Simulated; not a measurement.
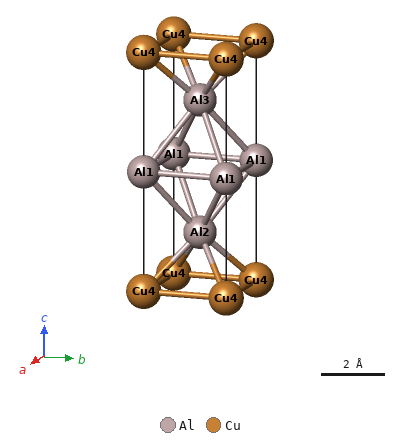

**Figure 1.** The input geometry of run 1 (ball-and-stick view of the cell of the calculation, seen slightly off an axis; atoms are numbered from 1 in the order of the input). Near neighbours in the crystal (not all of them lie inside the picture): Al has 12 Al at 2.80 to 2.94 Å; Al has 8 Al at 2.80 to 2.94 Å and 4 Cu at 2.64 Å; Cu has 8 Al at 2.64 Å and 4 Cu at 2.80 Å.

**Two runs on Al3Cu**

System: Al3Cu (4 atoms in the cell).
Method of run 1: DFT, PBE, plane waves, PAW, no spin polarisation.

The structure derives from a Materials Project entry. Text and figures count atoms from 1; the logs count them from 0 in places.

### The input, run 1
```yaml
crystal:
  lattice:
    - [2.8029787992, 0.0, 0.0]
    - [0.0, 2.8029787992, 0.0]
    - [0.0, 0.0, 7.8293146448]
  atoms:
    - { symbol: Al, position: [0.0, 0.0, 0.5] }
    - { symbol: Al, position: [0.5, 0.5, 0.2232181355] }
    - { symbol: Al, position: [0.5, 0.5, 0.7767818645] }
    - { symbol: Cu, position: [0.0, 0.0, 0.0] }
basis:
  ecutwfc: 420
kpoints:
  mp_grid: { grid: [18, 18, 8], shift: [0.5, 0.5, 0.5] }
hamiltonian:
  xc: pbe
scf:
  occupations: { method: gaussian, width: 0.1 }
output:
  forces: true
  eigenvalues: true
  stress: true
```

Launched with:
```bash
dft run input.yaml --threads 1 --pin off --max-ram 2560MiB --backend cpu --events-out ev --progress --plain --runs-dir out
```

Hardware: 1 thread of Intel Xeon (Granite Rapids), 32 GiB of memory available, shared host.

### Output, shortened to warnings, some set-up lines, iterations and results (run 1)
```
Basis set: ecut = 420 eV, 1215 PW (Γ), exchange–correlation on 40×40×108 points (8 copies of the dense FFT grid, shifted against one another)
Symmetry: 16 space group operations
k-points: 180 of 2592
Initial density: superposition of atomic densities (neutral atoms: chi_scale 0, normalization atom), corrected by the library's trained network
[...]
SCF iter   1: F=—  HF=-8238.040191 eV  |F-HF|=—  |Δ(HF+E_count)|=         —  Δρ=1.44e-3  dr2=5.76e-3  ethr=1.77e-3  ⟨swp⟩=6.1  Hψ=17474  notcnv=0
SCF iter   2: F=—  HF=-8238.039897 eV  |F-HF|=—  |Δ(HF+E_count)|=   2.93e-4  Δρ=9.44e-4  dr2=2.58e-3  ethr=2.06e-5  ⟨swp⟩=1.3  Hψ=4743  notcnv=0
SCF iter   3: F=—  HF=-8238.039649 eV  |F-HF|=—  |Δ(HF+E_count)|=   2.48e-4  Δρ=7.45e-4  dr2=2.59e-4  ethr=9.20e-6  ⟨swp⟩=2.4  Hψ=4377  notcnv=0
SCF iter   4: F=—  HF=-8238.039601 eV  |F-HF|=—  |Δ(HF+E_count)|=   4.84e-5  Δρ=8.54e-5  dr2=4.99e-6  ethr=9.23e-7  ⟨swp⟩=2.1  Hψ=4437  notcnv=0
SCF iter   5: F=—  HF=-8238.039836 eV  |F-HF|=—  |Δ(HF+E_count)|=   2.36e-4  Δρ=2.69e-5  dr2=8.17e-7  ethr=1.78e-8  ⟨swp⟩=2.3  Hψ=4330  notcnv=0
SCF iter   6: F=-8238.039836 eV  HF=-8238.039836 eV  |F-HF|=1.36e-8  |Δ(HF+E_count)|=   6.97e-8  Δρ=8.26e-6  dr2=3.27e-8  ethr=3.57e-10  ⟨swp⟩=3.7  Hψ=13096  notcnv=0
SCF 1 converged in 6 iterations: F = -8238.039836 eV  dr2 = 3.27e-8
SCF converged after 6 iterations
Free energy (F): -8238.039836 eV
Harris-Foulkes:  -8238.039836 eV  (|F-HF|=1.36e-8)
Internal energy: -8238.033032 eV  (E = F + TS)
E sigma→0 (E₀):  -8238.036434 eV
Entropy (-TS):   -0.006804 eV (-1.701 meV/atom)
Fermi energy:    9.722934 eV
--- Per-component energies (eV) ---
  E_band       = -462.014561
  E_kinetic    = 367.605749
  E_local      = -7655.789997  (includes V_loc(G=0)·N_el)
  E_nonlocal   = 417.919635
  E_hartree    = 3535.082130
  E_xc         = -208.914263
  E_vxc        = -202.678880  (∫ρ·V_xc dr)
  E_paw        = -3062.858172  (= ΣΔE_a)
  E_vpaw       = -459.228844  (= ΣTr[D̂ρ^β])
  E_aug_tail   = 0.000274  (compensation charges beyond the density's cutoff)
  E_ewald      = -1631.078388
  E_smearing   = -0.006804  (= −TS)
  E_closure    = -0.000000  (closes the sum)
  Σ components = -8238.039836   (vs F -8238.039836, Δ=0.00e0)
--- Forces (eV/Å), atoms counted from 1 ---
  atom   1  Al    -0.00000000    -0.00000000     0.00000000
  atom   2  Al     0.00000000     0.00000000    -0.02959665
  atom   3  Al    -0.00000000     0.00000000     0.02959665
  atom   4  Cu    -0.00000000    -0.00000000     0.00000000
  max |Σ_I F_I| component: 3.47e-18 eV/Å
--- Stress (GPa, compression-positive) ---
       -0.883820       0.000000       0.000000
        0.000000      -0.883820       0.000000
        0.000000       0.000000      -3.460378
  P = ⅓ Tr σ = -1.7427 GPa (-17.427 kbar)
```

For run 2 the input was changed thus:
```diff
-    - [0.0, 0.0, 7.8293146448]
+    - [0.0, 0.0, 7.9060726315]
-  mp_grid: { grid: [18, 18, 8], shift: [0.5, 0.5, 0.5] }
+  mp_grid: { grid: [12, 12, 5] }
+  n_extra_bands: 4
+  algorithm: density_mixing
```

Predict how the results change.

With the same functional and potentials, run 2 lies 6.3 meV per atom higher (other lines of the input change too). The pressure goes from −1.74 to −2.51 GPa. The largest force goes from 0.030 to 0.086 eV/Å. The volume per atom goes from 15.38 to 15.53 Å³. The number of SCF iterations is the same. The irreducible k-points go from 180 to 84. On the same kind of shared host run 2 took about 0.51 times as long.

### Output, shortened to warnings, some set-up lines, iterations and results (run 2)
```
Basis set: ecut = 420 eV, 1215 PW (Γ), exchange–correlation on 40×40×108 points (8 copies of the dense FFT grid, shifted against one another)
Symmetry: 16 space group operations
k-points: 84 of 720
Initial density: superposition of atomic densities (neutral atoms: chi_scale 0, normalization atom), corrected by the library's trained network
[...]
SCF iter   1: F=—  HF=-8238.015943 eV  |F-HF|=—  |Δ(HF+E_count)|=         —  Δρ=1.92e-3  dr2=1.43e-2  ethr=1.77e-3  ⟨swp⟩=6.1  Hψ=8045  notcnv=0
SCF iter   2: F=—  HF=-8238.015066 eV  |F-HF|=—  |Δ(HF+E_count)|=   8.77e-4  Δρ=1.15e-3  dr2=5.90e-3  ethr=5.12e-5  ⟨swp⟩=1.0  Hψ=2184  notcnv=0
SCF iter   3: F=—  HF=-8238.014535 eV  |F-HF|=—  |Δ(HF+E_count)|=   5.31e-4  Δρ=1.45e-3  dr2=1.13e-3  ethr=2.11e-5  ⟨swp⟩=2.3  Hψ=2095  notcnv=0
SCF iter   4: F=—  HF=-8238.014322 eV  |F-HF|=—  |Δ(HF+E_count)|=   2.13e-4  Δρ=1.10e-4  dr2=9.34e-6  ethr=4.04e-6  ⟨swp⟩=2.1  Hψ=2090  notcnv=0
SCF iter   5: F=—  HF=-8238.014551 eV  |F-HF|=—  |Δ(HF+E_count)|=   2.29e-4  Δρ=5.49e-5  dr2=1.29e-6  ethr=3.33e-8  ⟨swp⟩=2.4  Hψ=2261  notcnv=0
SCF iter   6: F=-8238.014550 eV  HF=-8238.014550 eV  |F-HF|=1.54e-8  |Δ(HF+E_count)|=   1.82e-7  Δρ=1.07e-5  dr2=6.11e-8  ethr=3.57e-10  ⟨swp⟩=4.0  Hψ=6441  notcnv=0
SCF 1 converged in 6 iterations: F = -8238.014550 eV  dr2 = 6.11e-8
SCF converged after 6 iterations
Free energy (F): -8238.014550 eV
Harris-Foulkes:  -8238.014550 eV  (|F-HF|=1.54e-8)
Internal energy: -8238.006229 eV  (E = F + TS)
E sigma→0 (E₀):  -8238.010390 eV
Entropy (-TS):   -0.008322 eV (-2.080 meV/atom)
Fermi energy:    9.566145 eV
--- Per-component energies (eV) ---
  E_band       = -464.086075
  E_kinetic    = 367.050321
  E_local      = -7701.509638  (includes V_loc(G=0)·N_el)
  E_nonlocal   = 418.096205
  E_hartree    = 3557.060709
  E_xc         = -208.624626
  E_vxc        = -202.294425  (∫ρ·V_xc dr)
  E_paw        = -3063.013936  (= ΣΔE_a)
  E_vpaw       = -459.560511  (= ΣTr[D̂ρ^β])
  E_aug_tail   = 0.000277  (compensation charges beyond the density's cutoff)
  E_ewald      = -1607.065542
  E_smearing   = -0.008322  (= −TS)
  E_closure    = -0.000000  (closes the sum)
  Σ components = -8238.014550   (vs F -8238.014550, Δ=0.00e0)
--- Forces (eV/Å), atoms counted from 1 ---
  atom   1  Al    -0.00000000     0.00000000     0.00000000
  atom   2  Al    -0.00000000     0.00000000    -0.08640568
  atom   3  Al     0.00000000     0.00000000     0.08640568
  atom   4  Cu     0.00000000     0.00000000     0.00000000
  max |Σ_I F_I| component: 1.39e-17 eV/Å
--- Stress (GPa, compression-positive) ---
       -1.249911      -0.000000       0.000000
       -0.000000      -1.249911       0.000000
        0.000000       0.000000      -5.028404
  P = ⅓ Tr σ = -2.5094 GPa (-25.094 kbar)
```

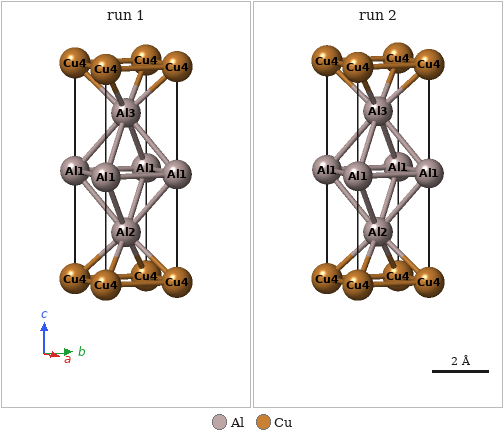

**Figure 2.** The two input geometries at one scale (ball-and-stick view of the cell of the calculation, seen at an oblique angle). No atom moves by more than 0.005 Å relative to the cell. The drawn cell changes as follows: a = b stay at 2.803 Å, c 7.829 → 7.906 Å (+1.0 %); the volume changes by +1.0 %. Among the contacts that change: Al1–Al2 2.937 → 2.952 Å, Al2–Cu4 2.642 → 2.654 Å.

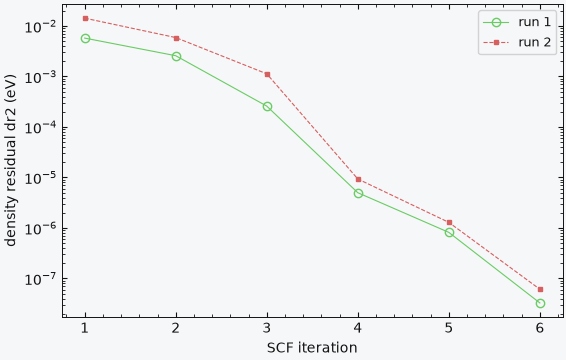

**Figure 3.** Convergence of the two runs: density residual dr2 against the SCF iteration. Run 1 takes 6 iterations in all, and run 2 takes 6.

### The two runs side by side

```tsv
quantity	run 1	run 2
outcome	converged	converged
free energy per atom (eV)	−2059.5100	−2059.5036
energy per atom, smearing taken to zero (eV)	−2059.5091	−2059.5026
gap on the mesh (eV)	0.00	0.00
pressure (GPa)	−1.74	−2.51
volume per atom (Å³)	15.38	15.53
largest force (eV/Å)	0.030	0.086
SCF iterations	6	6
irreducible k-points	180	84
plane waves at Γ	1215	1215
wall time (shared host)	4.3 s	2.2 s
```

For run 2: These settings are looser than, or depart from, a standard set-up, so the numbers are not reference values for this system.
